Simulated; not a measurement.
**Energy of Mo12CO along a shift of atoms along one path**

System: Mo12CO (slab, 14 atoms in the cell).
Method: DFT PBE+D3(BJ), scalar-relativistic, plane waves, PAW, PAW set soft_1, no spin polarisation.

The 5 runs differ only in the geometry, by a shift of atoms along one path in a fixed cell. The shift s is measured from run 3: O13 moves along the Cartesian direction (−0.33, 0.94, 0.00), and C14 with it in fixed proportion. The structure derives from an entry of the Crystallography Open Database.

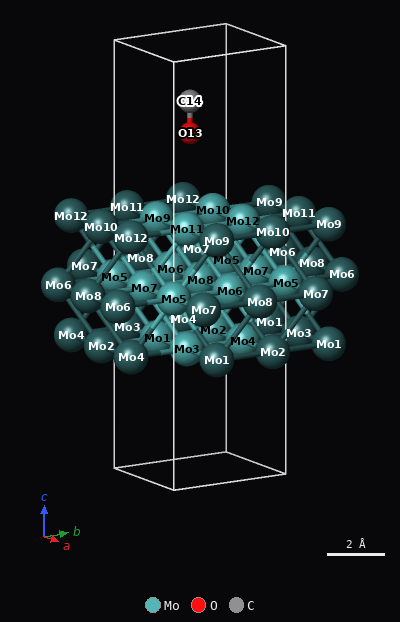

Figure 1. The structure of run 3 (ball-and-stick view of the cell of the calculation, with the vacuum cut short, seen slightly off an axis; neighbours outside the cell are drawn fainter; atoms are numbered from 1 in the order of the input).

**Input of run 3**
```yaml
crystal:
  lattice:
    - [5.4217526921, 0.0, 0.0]
    - [-1.8072508974, 5.1116774593, 0.0]
    - [0.0, 0.0, 23.3631157962]
  atoms:
    - { symbol: Mo, position: [0.25, 0.25, 0.1712100404] }
    - { symbol: Mo, position: [0.25, 0.75, 0.1712100404] }
    - { symbol: Mo, position: [0.75, 0.25, 0.1712100404] }
    - { symbol: Mo, position: [0.75, 0.75, 0.1712100404] }
    - { symbol: Mo, position: [0.0, 0.0, 0.2635148499] }
    - { symbol: Mo, position: [0.0, 0.5, 0.2635148499] }
    - { symbol: Mo, position: [0.5, 0.0, 0.2635148499] }
    - { symbol: Mo, position: [0.5, 0.5, 0.2635148499] }
    - { symbol: Mo, position: [0.25, 0.25, 0.3558222229] }
    - { symbol: Mo, position: [0.25, 0.75, 0.3558222229] }
    - { symbol: Mo, position: [0.75, 0.25, 0.3558222229] }
    - { symbol: Mo, position: [0.75, 0.75, 0.3558222229] }
    - { symbol: O, position: [0.3333333333, 0.5, 0.4842297532] }
    - { symbol: C, position: [0.3333333333, 0.5, 0.5334526398] }
basis:
  ecutwfc: 420
kpoints:
  mp_grid: { grid: [5, 5, 1] }
hamiltonian:
  xc: pbe
  pseudopotentials: { kind: paw, paw: { folder: soft_1 } }
  dispersion: d3bj
scf:
  occupations: { method: gaussian, width: 0.1 }
output:
  forces: true
  eigenvalues: true
efield:
  axis: 3
  dipole_correction: true
  ramp_width: 0.04
```

Command:
```bash
dft run input.yaml --threads 4 --pin off --max-ram 12288MiB --backend cpu --events-out ev --progress --plain --runs-dir out
```

Run 2 differs from it as follows:
```diff
-    - { symbol: O, position: [0.3333333333, 0.5, 0.4842297532] }
-    - { symbol: C, position: [0.3333333333, 0.5, 0.5334526398] }
+    - { symbol: O, position: [0.3333333333, 0.4166666667, 0.4842297532] }
+    - { symbol: C, position: [0.3333333333, 0.4166666667, 0.5334526398] }
```

**Results, with one run withheld**

```csv
run,shift s of O13 (Å),"free energy per atom, from the lowest run given (meV)",force along the path (eV/Å)
1,−0.9036,0.00,−0.041
2,−0.4518,?,?
3,0.0000,2.98,−0.015
4,0.4518,2.50,0.042
5,0.9036,0.75,0.056
```

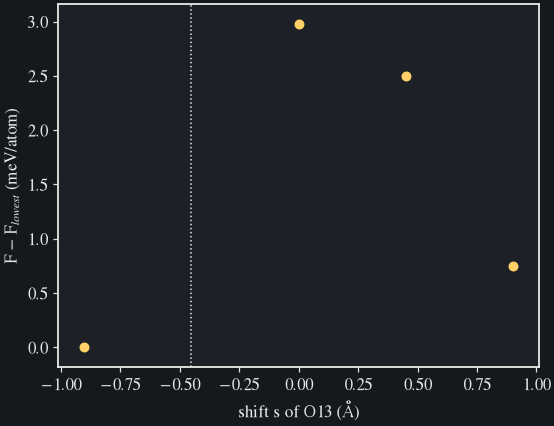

Figure 2. Free energy per atom of the runs given; the dotted line marks run 2.

What should run 2 give?

A quadratic polynomial in the coordinate, fitted to the 4 runs given, misses them by at most 0.01 meV per atom. With x = s − 0.1129, it reads F = 2.9789 − 0.30638 x − 3.1832 x² (meV per atom). At run 2 it gives 2.14 meV per atom, and the run itself gives 1.72. The slope of the fit gives a force −dF/ds of −0.046 eV/Å along the path (summed over the atoms that move), and the printed forces give −0.056 eV/Å. The fit has no minimum inside this range.

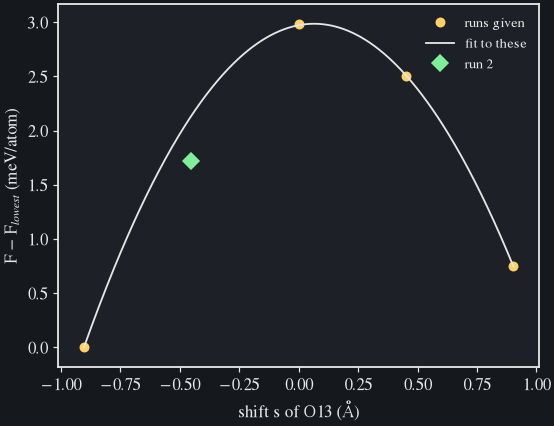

Figure 3. The fit and the withheld run.

**Output, shortened to warnings, some set-up lines, iterations and results (run 2)**
```
Basis set: ecut = 420 eV, 12579 PW (Γ), exchange–correlation on 80×80×320 points (8 copies of the dense FFT grid, shifted against one another)
Symmetry: 1 space group operations
k-points: 13 of 25 (time reversal used)
Initial density: superposition of atomic densities (neutral atoms: chi_scale 0, normalization atom)
[...]
SCF iter   1: F=—  HF=-60294.882040 eV  |F-HF|=—  |Δ(HF+E_count)|=         —  Δρ=5.96e-2  dr2=4.80e1  ethr=3.10e-3  p=-0.000 e·Å  D=-4.72e-7 V/Å  ΔV_dip=0.00 eV  …
SCF iter   2: F=—  HF=-60288.138963 eV  |F-HF|=—  |Δ(HF+E_count)|=    6.74e0  Δρ=5.08e-2  dr2=1.94e1  ethr=3.10e-3  p=0.228 e·Å  D=6.37e-2 V/Å  ΔV_dip=-1.49 eV  …
SCF iter   3: F=—  HF=-60286.954935 eV  |F-HF|=—  |Δ(HF+E_count)|=    1.18e0  Δρ=3.61e-2  dr2=8.45e0  ethr=3.10e-3  p=-0.182 e·Å  D=-5.08e-2 V/Å  ΔV_dip=1.19 eV  …
SCF iter   4: F=—  HF=-60285.035737 eV  |F-HF|=—  |Δ(HF+E_count)|=    1.92e0  Δρ=5.47e-3  dr2=3.11e-1  ethr=3.10e-3  p=0.005 e·Å  D=1.40e-3 V/Å  ΔV_dip=-0.03 eV  …
SCF iter   5: F=—  HF=-60285.017192 eV  |F-HF|=—  |Δ(HF+E_count)|=   1.85e-2  Δρ=1.74e-3  dr2=1.42e-2  ethr=1.75e-4  p=0.027 e·Å  D=7.68e-3 V/Å  ΔV_dip=-0.18 eV  …
SCF iter   6: F=—  HF=-60285.024018 eV  |F-HF|=—  |Δ(HF+E_count)|=   6.83e-3  Δρ=6.00e-4  dr2=2.17e-3  ethr=7.97e-6  p=0.032 e·Å  D=9.02e-3 V/Å  ΔV_dip=-0.21 eV  …
SCF iter   7: F=—  HF=-60285.025211 eV  |F-HF|=—  |Δ(HF+E_count)|=   1.19e-3  Δρ=1.85e-4  dr2=4.28e-4  ethr=1.22e-6  p=0.027 e·Å  D=7.60e-3 V/Å  ΔV_dip=-0.18 eV  …
SCF iter   8: F=—  HF=-60285.025257 eV  |F-HF|=—  |Δ(HF+E_count)|=   4.60e-5  Δρ=6.37e-5  dr2=5.46e-5  ethr=2.41e-7  p=0.027 e·Å  D=7.64e-3 V/Å  ΔV_dip=-0.18 eV  …
SCF iter   9: F=—  HF=-60285.025528 eV  |F-HF|=—  |Δ(HF+E_count)|=   2.71e-4  Δρ=2.82e-5  dr2=1.06e-5  ethr=3.07e-8  p=0.028 e·Å  D=7.73e-3 V/Å  ΔV_dip=-0.18 eV  …
SCF iter  10: F=—  HF=-60285.025531 eV  |F-HF|=—  |Δ(HF+E_count)|=   3.12e-6  Δρ=1.17e-5  dr2=1.81e-6  ethr=5.94e-9  p=0.028 e·Å  D=7.72e-3 V/Å  ΔV_dip=-0.18 eV  …
SCF iter  11: F=—  HF=-60285.025532 eV  |F-HF|=—  |Δ(HF+E_count)|=   7.51e-7  Δρ=4.15e-6  dr2=2.22e-7  ethr=1.02e-9  p=0.028 e·Å  D=7.72e-3 V/Å  ΔV_dip=-0.18 eV  …
SCF iter  12: F=-60285.025532 eV  HF=-60285.025532 eV  |F-HF|=3.07e-8  |Δ(HF+E_count)|=   9.82e-8  Δρ=1.78e-6  dr2=2.71e-8  ethr=5.62e-11  p=0.028 e·Å  D=7.72e-3 V/Å  …
SCF 1 converged in 12 iterations: F = -60285.025532 eV  dr2 = 2.71e-8
SCF converged after 12 iterations
Free energy (F): -60285.025532 eV
Harris-Foulkes:  -60285.025532 eV  (|F-HF|=3.07e-8)
Internal energy: -60284.974303 eV  (E = F + TS)
E sigma→0 (E₀):  -60284.999918 eV
Entropy (-TS):   -0.051228 eV (-3.659 meV/atom)
Fermi energy:    3.216298 eV
Dipole field:    D = 0.007729 V/Å  (p = 0.027657 e·Å, saw-weighted, corrected)
Work function:   Φ+ = 4.5975 eV   Φ− = 4.7781 eV
Levels:          The Fermi level and band energies are counted from a zero that moves with the ramp; work functions are not
--- Per-component energies (eV) ---
  E_band       = -3702.246213
  E_kinetic    = 5302.823143
  E_local      = -200997.639792  (includes V_loc(G=0)·N_el)
  E_nonlocal   = 1868.546344
  E_hartree    = 97430.051311
  E_xc         = -2218.977336
  E_vxc        = -2765.924019  (∫ρ·V_xc dr)
  E_paw        = -38807.185147  (= ΣΔE_a)
  E_vpaw       = -1972.536482  (= ΣTr[D̂ρ^β])
  E_aug_tail   = 0.001381  (compensation charges beyond the density's cutoff)
  E_efield     = 0.000107  (sawtooth field / dipole correction)
  E_vefield    = 2.420877  (∫n·V_field dr)
  E_ewald      = 77143.325723
  E_disp       = -5.920036  (pairwise vdW)
  E_smearing   = -0.051228  (= −TS)
  E_closure    = 0.000000  (closes the sum)
  Σ components = -60285.025532   (vs F -60285.025532, Δ=0.00e0)
--- Forces (eV/Å), atoms counted from 1 ---
  atom   1  Mo     0.00041960     0.01890015    -0.00143087
  atom   2  Mo     0.01397411    -0.01486261    -0.02226130
  atom   3  Mo     0.00146309     0.00360244    -0.02020833
  atom   4  Mo    -0.01611679    -0.01256853    -0.01105712
  atom   5  Mo    -0.00485122    -0.02160824     0.09121164
  atom   6  Mo    -0.00565013    -0.00360679    -0.00253327
  atom   7  Mo    -0.00938622     0.01118487     0.03571013
  atom   8  Mo     0.01108527     0.01048895    -0.01599461
  atom   9  Mo     0.03399992     0.02681404     0.06337533
  atom  10  Mo    -0.01680326     0.04560860    -0.11014065
  atom  11  Mo     0.00018554    -0.00660907    -0.10132911
  atom  12  Mo     0.01574777     0.01058592    -0.06747687
  atom  13  O     -0.03021651    -0.08933676     1.52292742
  atom  14  C      0.00614835     0.02140807    -1.36081774
  max |Σ_I F_I| component: 2.53e-5 eV/Å
```

Cost: 5 timed runs behind this (PBE+D3(BJ) single point; inputs of 14 atoms) took 20 to 37 s of wall time each (median 28 s), on 4 threads of Arm Neoverse V2. The hosts were shared with other jobs. The program was a development build.
